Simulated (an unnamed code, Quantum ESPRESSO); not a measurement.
# SrC2 (I4/mmm): Raman and infrared activity, part 2 of 3

Aim: Raman and infrared lines of SrC2 (I4/mmm).

Quantum ESPRESSO 8.0 development, patched; DFT LDA, scalar-relativistic, plane waves, PseudoDojo norm-conserving pseudopotentials.

So far. Step 4 (Relaxation): Little changed from the start: no atom moved by 0.005 Å and no cell edge by 0.1 %. Step 5 (Ground state): The cell stands at -0.0023 GPa, close enough for phonons. The relaxed cell has a = 3.987, c = 6.677 Å (conventional setting).

## 6. Linear response at Γ

At q = 0 one unit cell holds all displacements; symmetry groups them into irreducible representations that are solved one by one. The response to a field gives ε∞ and the Born charges, which polar modes need. Third-order response adds the Raman tensors.

The input, ph.in:

```
phonons
&inputph
   prefix = 'x'
   outdir = './tmp'
   fildyn = 'g.dyn'
   tr2_ph = 1.0d-18
   epsil = .true.
   lraman = .true.
   elop = .true.
/
0.000000000 0.000000000 0.000000000
```

Command:

```
$ OMP_NUM_THREADS=1 mpirun -n 8 ph.x -nk 8 -in ph.in > ph.out
```

Log:

```text
[banners, grids, parts of the stress and lines that vanish by symmetry left out]
[banner, memory and clock lines left out]
Program PHONON v.8.0dev

[...]
(   1q-points):
[...]
Exchange-correlation= PW
                           (   1   4   0   0   0   0   0)
[...]
kinetic-energy cut-off    =      74.0000  Ry
     charge density cut-off    =     296.0000  Ry
     convergence threshold     =      1.0E-18
[...]
Exchange-correlation= PW
                           (   1   4   0   0   0   0   0)
[...]
q = (   0.0000000   0.0000000   0.0000000 )
     17 Sym.Ops. (with q -> -q+G )
     G cutoff =  511.2212  (  30843 G-vectors)     FFT grid: ( 45, 45, 45)
     number of k points=    59
[...]
Mode symmetry, D_4h(4/mmm) point group:
[...]
Dielectric constant
[...]
End of electric fields calculation
          Dielectric constant in cartesian axis
          (       3.567671497       0.000000000       0.000000000 )
          (       0.000000000       3.567671497       0.000000000 )
          (       0.000000000       0.000000000       4.337290863 )
          Effective charges (d Force / dE) in cartesian axis without acoustic sum rule applied (asr)
           atom    1  Sr    Mean Z*:        2.34446
      Ex  (        2.43900       -0.00000        0.00000 )
      Ey  (       -0.00000        2.43900       -0.00000 )
      Ez  (       -0.00000       -0.00000        2.15539 )
           atom    2  C     Mean Z*:       -1.17211
      Ex  (       -1.21940        0.00000        0.00000 )
      Ey  (        0.00000       -1.21940        0.00000 )
      Ez  (        0.00000        0.00000       -1.07753 )
           atom    3  C     Mean Z*:       -1.17211
      Ex  (       -1.21940       -0.00000       -0.00000 )
      Ey  (       -0.00000       -1.21940        0.00000 )
      Ez  (        0.00000        0.00000       -1.07753 )
          Effective charges Sum: Mean:        0.00024
[...]
Effective charges (d Force / dE) in cartesian axis with asr applied:
           atom    1  Sr    Mean Z*:        2.34438
[...]
atom    2  C     Mean Z*:       -1.17219
[...]
atom    3  C     Mean Z*:       -1.17219
[...]
Dielectric constant from finite-differences
          (       3.567672385       0.000000000       0.000000000 )
          (       0.000000000       3.567672385       0.000000000 )
          (       0.000000000       0.000000000       4.337305277 )
[...]
(      -0.000000000      -0.000000000       0.000000000 )
          (      -0.000000000      -0.000000000       0.000000000 )
          (       0.000000000       0.000000000       0.000000000 )
          (      -0.000000000      -0.000000000      -0.000000000 )
          (      -0.000000000      -0.000000000      -0.000000000 )
          (      -0.000000000      -0.000000000      -0.000000000 )
          (      -0.000000000      -0.000000000      -0.000000000 )
          (      -0.000000000      -0.000000000      -0.000000000 )
[...]
(      -0.000000000      -0.000000000       0.313436079 )
          (       0.000000000       0.313436079       0.000000000 )
          (       0.943097652      -0.000000000      -0.000000000 )
          (      -0.000000000       0.943097652      -0.000000000 )
          (      -0.000000000      -0.000000000       3.993719345 )
[...]
Representation #   1 mode #   1
[...]
End of self-consistent calculation
     Convergence has been achieved
     Representation #   2 modes #   2   3
[...]
End of self-consistent calculation
     Convergence has been achieved
     Representation #   3 mode #   4
[...]
End of self-consistent calculation
     Convergence has been achieved
     Representation #   4 mode #   5
[...]
End of self-consistent calculation
     Convergence has been achieved
     Representation #   5 modes #   6   7
[...]
End of self-consistent calculation
     Convergence has been achieved
     Representation #   6 modes #   8   9
[...]
End of self-consistent calculation
     Convergence has been achieved
[...]
Dielectric constant in cartesian axis
          (       3.567671497       0.000000000       0.000000000 )
          (       0.000000000       3.567671497       0.000000000 )
          (       0.000000000       0.000000000       4.337290863 )
          Effective charges (d Force / dE) in cartesian axis without acoustic sum rule applied (asr)
           atom    1  Sr    Mean Z*:        2.34446
      Ex  (        2.43900       -0.00000        0.00000 )
      Ey  (       -0.00000        2.43900       -0.00000 )
      Ez  (       -0.00000       -0.00000        2.15539 )
           atom    2  C     Mean Z*:       -1.17211
      Ex  (       -1.21940        0.00000        0.00000 )
      Ey  (        0.00000       -1.21940        0.00000 )
      Ez  (        0.00000        0.00000       -1.07753 )
           atom    3  C     Mean Z*:       -1.17211
      Ex  (       -1.21940       -0.00000       -0.00000 )
      Ey  (       -0.00000       -1.21940        0.00000 )
      Ez  (        0.00000        0.00000       -1.07753 )
          Effective charges Sum: Mean:        0.00024
[...]
Effective charges (d Force / dE) in cartesian axis with asr applied:
           atom    1  Sr    Mean Z*:        2.34438
[...]
atom    2  C     Mean Z*:       -1.17219
[...]
atom    3  C     Mean Z*:       -1.17219
[...]
q = (    0.000000000   0.000000000   0.000000000 )
[...]
freq (    1) =      -0.018298 [THz] =      -0.610349 [cm-1]
     freq (    2) =      -0.018298 [THz] =      -0.610349 [cm-1]
     freq (    3) =       0.011029 [THz] =       0.367872 [cm-1]
     freq (    4) =       6.251278 [THz] =     208.520191 [cm-1]
     freq (    5) =       6.251278 [THz] =     208.520191 [cm-1]
     freq (    6) =       7.358264 [THz] =     245.445253 [cm-1]
     freq (    7) =       7.358264 [THz] =     245.445253 [cm-1]
     freq (    8) =       7.667934 [THz] =     255.774758 [cm-1]
     freq (    9) =      56.545350 [THz] =    1886.149853 [cm-1]
[...]
Mode symmetry, D_4h(4/mmm) point group:
     freq (   1-   2) =         -0.6  [cm-1]   --> E_u  X_5' M_5'  I
     freq (   3-   3) =          0.4  [cm-1]   --> A_2u X_4' M_4'  I
     freq (   4-   5) =        208.5  [cm-1]   --> E_u  X_5' M_5'  I
     freq (   6-   7) =        245.4  [cm-1]   --> E_g  X_5  M_5   R
     freq (   8-   8) =        255.8  [cm-1]   --> A_2u X_4' M_4'  I
     freq (   9-   9) =       1886.1  [cm-1]   --> A_1g X_1  M_1   R
```

This step gave:

- miss of the charge sum rule: 3.30e-4 e
- largest acoustic frequency at the zone centre before the sum rule: -0.61 cm⁻¹
- highest optical zone-centre mode (no LO-TO term): 1886 cm⁻¹
- lowest optical zone-centre mode: 208.5 cm⁻¹
- mean high-frequency dielectric constant: 3.824
- largest Born charge in size (third of the trace): 2.344 e

Born charge (rows field, columns displacement), before the sum rule (e), principal values of the symmetric part by kind of site:

```
atom  atoms with these values    low  middle   high   mean
 Sr1                        1   2.16    2.44   2.44   2.34
  C2                        2  -1.22   -1.22  -1.08  -1.17
```

In full for C2:

```
-1.22  0.00  0.00
 0.00 -1.22  0.00
 0.00  0.00 -1.08
```

High-frequency dielectric tensor:

```
3.57 0.00 0.00
0.00 3.57 0.00
0.00 0.00 4.34
```

The acoustic modes at Γ come out as far as 0.6 cm⁻¹ from zero, where they should vanish, a small numerical error; the Born charges miss their sum rule by 3.3e-4 e, which is good.

## 7. Modes with the sum rule

A rigid shift of the crystal must cost nothing, but grids and finite bases break this; the acoustic sum rule is imposed before the matrix is diagonalised again. With Born charges the intensities follow, and the static dielectric tensor.

The input, dynmat.in:

```
&input
   fildyn = 'g.dyn'
   asr = 'crystal'
   fileig = 'dynmat.eig'
   lperm = .true.
/
```

Command:

```
$ dynmat.x -in dynmat.in > dynmat.out
```

Log:

```text
[banner, memory and clock lines left out]
Program DYNMAT v.8.0dev

     Reading Dynamical Matrix from file g.dyn
     ...Force constants read
     ...epsilon and Z* read
     ...Raman cross sections read
     Acoustic Sum Rule: || Z*(ASR) - Z*(orig)|| =    2.480949E-04
     Acoustic Sum Rule: ||dyn(ASR) - dyn(orig)||=    2.352642E-06
     A direction for q was not specified:TO-LO splitting will be absent

     Polarizability (A^3 units)
     multiply by 0.515091 for Clausius-Mossotti correction (not under assume_isolated = 'mt')
        10.842499    0.000000    0.000000
         0.000000   10.842499    0.000000
         0.000000    0.000000   14.092369

     IR activities are in (D/A)^2/amu units
     Raman activities are in A^4/amu units
     multiply Raman by 0.070394 for Clausius-Mossotti correction (not under assume_isolated = 'mt')

# mode   [cm-1]    [THz]      IR          Raman   depol.fact
    1     -0.00   -0.0000    0.0000         0.0000    0.2517
    2     -0.00   -0.0000    0.0000         0.0000    0.4247
    3      0.00    0.0000    0.0000         0.0000    0.0647
    4    208.52    6.2513    7.2792         0.0000    0.7280
    5    208.52    6.2513    7.2792         0.0000    0.0845
    6    245.45    7.3583    0.0000        21.8749    0.7500
    7    245.45    7.3583    0.0000        21.8749    0.7500
    8    255.77    7.6679    5.6845         0.0000    0.7500
    9   1886.15   56.5454    0.0000      2523.6291    0.1329

Electronic dielectric permittivity tensor (relative, adimensional)
         3.567671    0.000000    0.000000
         0.000000    3.567671    0.000000
         0.000000    0.000000    4.337291

 ... with zone-center polar mode contributions
        10.296520   -0.000000   -0.000000
        -0.000000   10.296520   -0.000000
        -0.000000   -0.000000    7.829791
```

This step gave:

```yaml
mean_static_dielectric_constant: 9.474
```

Unit eigenvectors of the mass-weighted matrix after the sum rule; no LO-TO term. Modes at Γ, with each element's share of the kinetic energy:

```
mode  frequency (cm⁻¹)  symmetry  Sr %  C %
   1               0.0  acoustic    78   22
   2               0.0  acoustic    78   22
   3               0.0  acoustic    78   22
   4             208.5        Eu    22   78
   5             208.5        Eu    22   78
   6             245.4        Eg     0  100
   7             245.4        Eg     0  100
   8             255.8       A2u    22   78
   9            1886.2       A1g     0  100
```

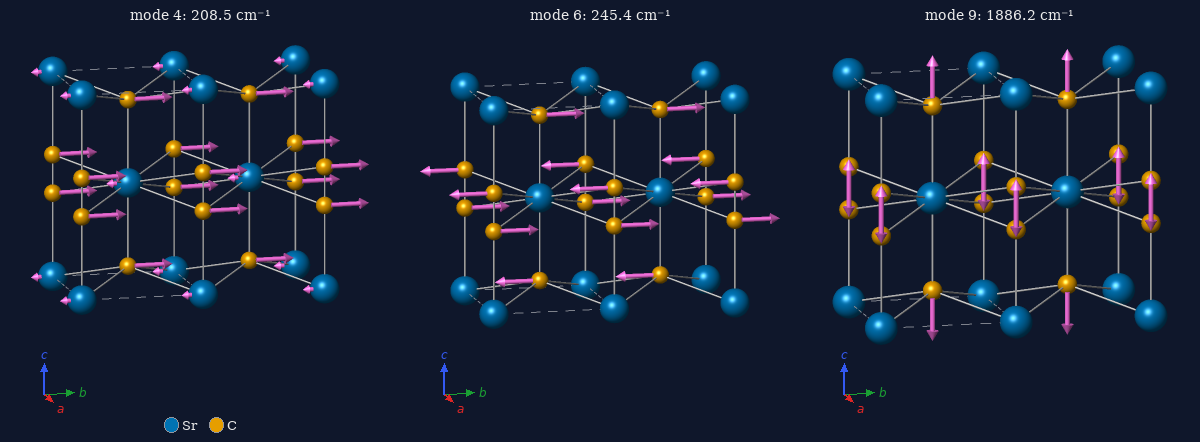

Displacement patterns of modes 4, 6 and 9 at Γ; arrows are exaggerated. 1×2×1 conventional cells are drawn. Some periodic images of atoms are drawn too.

Degenerate modes summed, no LO-TO term. Lines of the infrared spectrum (strongest = 100):

```
position (cm⁻¹)  lines merged  label  IR intensity, relative
            209             2     Eu                     100
            245             2     Eg                     0.0
            256             1    A2u                      39
           1886             1    A1g                     0.0
```

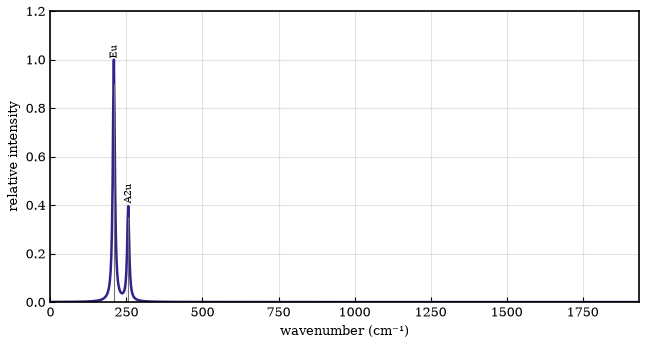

The infrared spectrum, broadened with Lorentzians of width 8 cm⁻¹; bars mark the lines.

Degenerate modes summed. Lines of the Raman spectrum (strongest = 100):

```
position (cm⁻¹)  lines merged  label  Raman activity, relative
            209             2     Eu                       0.0
            245             2     Eg                       1.7
            256             1    A2u                       0.0
           1886             1    A1g                       100
```

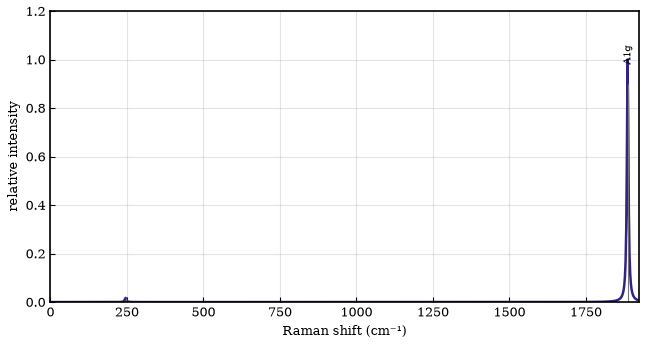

The Raman spectrum, broadened with Lorentzians of width 6 cm⁻¹; bars mark the lines.

Static dielectric tensor (ions relaxed, fixed cell):

```
10.30  0.00  0.00
 0.00 10.30  0.00
 0.00  0.00  7.83
```

The rule moves no optical mode by more than 0.1 cm⁻¹.

## 8. Sum rules set otherwise (asr simple)

The rule can be imposed in more than one way; the choices should agree where the raw error is small.

The input, dynmat.in:

```
&input
   fildyn = 'g.dyn'
   asr = 'simple'
   fileig = 'dynmat.eig'
   lperm = .true.
/
```

Command:

```
$ dynmat.x -in dynmat.in > dynmat.out
```

Log:

```text
[banner, memory and clock lines left out]
Program DYNMAT v.8.0dev

     Reading Dynamical Matrix from file g.dyn
     ...Force constants read
     ...epsilon and Z* read
     ...Raman cross sections read
     A direction for q was not specified:TO-LO splitting will be absent

     Polarizability (A^3 units)
     multiply by 0.515091 for Clausius-Mossotti correction (not under assume_isolated = 'mt')
        10.842499    0.000000    0.000000
         0.000000   10.842499    0.000000
         0.000000    0.000000   14.092369

     IR activities are in (D/A)^2/amu units
     Raman activities are in A^4/amu units
     multiply Raman by 0.070394 for Clausius-Mossotti correction (not under assume_isolated = 'mt')

# mode   [cm-1]    [THz]      IR          Raman   depol.fact
    1     -0.00   -0.0000    0.0000         0.0000    0.7487
    2     -0.00   -0.0000    0.0000         0.0000    0.7090
    3      0.00    0.0000    0.0000         0.0000    0.0568
    4    208.52    6.2513    7.2792         0.0000    0.7497
    5    208.52    6.2513    7.2792         0.0000    0.0973
    6    245.45    7.3583    0.0000        21.8749    0.7500
    7    245.45    7.3583    0.0000        21.8749    0.7500
    8    255.77    7.6679    5.6845         0.0000    0.7492
    9   1886.15   56.5453    0.0000      2523.6291    0.1329

Electronic dielectric permittivity tensor (relative, adimensional)
         3.567671    0.000000    0.000000
         0.000000    3.567671    0.000000
         0.000000    0.000000    4.337291

 ... with zone-center polar mode contributions
        10.296418   -0.000000    0.000000
        -0.000000   10.296418    0.000000
         0.000000    0.000000    7.829782

 )
 **************************************************************************
```

Zone-centre frequencies as printed; negative means imaginary. Modes:

```
mode  frequency (cm⁻¹)
   1                 0
   2                 0
   3                 0
   4             208.5
   5             208.5
   6             245.4
   7             245.4
   8             255.8
   9              1886
```

Against the first rule no mode moves by more than 0.1 cm⁻¹.

## 9. Sum rules set otherwise: a sum rule for molecules or wires on a crystal

This rule also removes rotations, which suits wires and not a crystal; it is tried to see the harm.

The input, dynmat.in:

```
&input
   fildyn = 'g.dyn'
   asr = 'one-dim'
   fileig = 'dynmat.eig'
   lperm = .true.
/
```

Command:

```
$ dynmat.x -in dynmat.in > dynmat.out
```

Log:

```text
[banner, memory and clock lines left out]
Program DYNMAT v.8.0dev

     Reading Dynamical Matrix from file g.dyn
     ...Force constants read
     ...epsilon and Z* read
     ...Raman cross sections read
asr rotation axis in 1D system=    3
     Acoustic Sum Rule: || Z*(ASR) - Z*(orig)|| =    2.480949E-04
     Acoustic Sum Rule: ||dyn(ASR) - dyn(orig)||=    2.352642E-06
     Message from routine dynmat:
     WARNING: the charges keep any dipole. Ignore the strengths of the modes set to zero; with q typed a rigid rotation may get a frequency
     A direction for q was not specified:TO-LO splitting will be absent

     Polarizability (A^3 units)
     multiply by 0.515091 for Clausius-Mossotti correction (not under assume_isolated = 'mt')
        10.842499    0.000000    0.000000
         0.000000   10.842499    0.000000
         0.000000    0.000000   14.092369

     IR activities are in (D/A)^2/amu units
     Raman activities are in A^4/amu units
     multiply Raman by 0.070394 for Clausius-Mossotti correction (not under assume_isolated = 'mt')

# mode   [cm-1]    [THz]      IR          Raman   depol.fact
    1     -0.00   -0.0000    0.0000         0.0000    0.2517
    2     -0.00   -0.0000    0.0000         0.0000    0.4247
    3      0.00    0.0000    0.0000         0.0000    0.0647
    4    208.52    6.2513    7.2792         0.0000    0.7280
    5    208.52    6.2513    7.2792         0.0000    0.0845
    6    245.45    7.3583    0.0000        21.8749    0.7500
    7    245.45    7.3583    0.0000        21.8749    0.7500
    8    255.77    7.6679    5.6845         0.0000    0.7500
    9   1886.15   56.5454    0.0000      2523.6291    0.1329

Electronic dielectric permittivity tensor (relative, adimensional)
         3.567671    0.000000    0.000000
         0.000000    3.567671    0.000000
         0.000000    0.000000    4.337291

 ... with zone-center polar mode contributions
        10.296520   -0.000000   -0.000000
        -0.000000   10.296520   -0.000000
        -0.000000   -0.000000    7.829791
```

The run ended normally, but on settings that are not sound.

The fault: a sum rule for molecules or wires on a crystal; here no optical mode moves by more than 0.1 cm⁻¹.

Zone-centre frequencies as printed; negative means imaginary. Modes:

```
mode  frequency (cm⁻¹)
   1                 0
   2                 0
   3                 0
   4             208.5
   5             208.5
   6             245.4
   7             245.4
   8             255.8
   9              1886
```

## 10. The LO-TO splitting (1 0 0)

A longitudinal polar mode sets up a macroscopic field that stiffens it; the term hangs on the direction from which q goes to zero.

The input, dynmat.in:

```
&input
   fildyn = 'g.dyn'
   asr = 'crystal'
   fileig = 'dynmat.eig'
   q(1) = 1.0
   q(2) = 0.0
   q(3) = 0.0
/
```

Command:

```
$ dynmat.x -in dynmat.in > dynmat.out
```

Log:

```text
[banner, memory and clock lines left out]
Program DYNMAT v.8.0dev

     Reading Dynamical Matrix from file g.dyn
     ...Force constants read
     ...epsilon and Z* read
     ...Raman cross sections read
     Acoustic Sum Rule: || Z*(ASR) - Z*(orig)|| =    2.480949E-04
     Acoustic Sum Rule: ||dyn(ASR) - dyn(orig)||=    2.352642E-06

     Polarizability (A^3 units)
     multiply by 0.515091 for Clausius-Mossotti correction (not under assume_isolated = 'mt')
        10.842499    0.000000    0.000000
         0.000000   10.842499    0.000000
         0.000000    0.000000   14.092369

     IR activities are in (D/A)^2/amu units
     Raman activities are in A^4/amu units
     multiply Raman by 0.070394 for Clausius-Mossotti correction (not under assume_isolated = 'mt')

# mode   [cm-1]    [THz]      IR          Raman   depol.fact
    1     -0.00   -0.0000    0.0000         0.0000    0.7230
    2     -0.00   -0.0000    0.0000         0.0000    0.0719
    3      0.00    0.0000    0.0000         0.0000    0.7263
    4    208.52    6.2513    7.2792         0.0000    0.7479
    5    245.45    7.3583    0.0000        21.8749    0.7500
    6    245.45    7.3583    0.0000        21.8749    0.7500
    7    255.77    7.6679    5.6845         0.0000    0.6732
    8    354.24   10.6199    7.2792         0.0000    0.0655
    9   1886.15   56.5454    0.0000      2523.6291    0.1329

[end of the log left out, with the tail of the file of modes that dynmat.x writes under the same name]
```

This step gave:

| Quantity | Value |
| --- | --- |
| highest mode moved by the LO-TO term | 354.2 cm⁻¹ |

Zone-centre frequencies as printed; negative means imaginary. Modes:

```
mode  frequency (cm⁻¹)
   1                 0
   2                 0
   3                 0
   4             208.5
   5             245.4
   6             245.4
   7             255.8
   8             354.2
   9              1886
```

The field moves one mode, from 208 to 354 cm⁻¹; the others stay.

(Part 2 of 3 ends here.)

[Host names and launcher messages were left out of these logs when they were recorded.]

[Logs are printed without paths, hosts, clocks, repeated set-up lines and the standing remarks that a program may print on its own settings, such as how far it seeks lower states.]

[Hosts, paths, dates, database ids (printed as entryN), source tags and the programs' standing remarks are cut or masked in the printed files.]
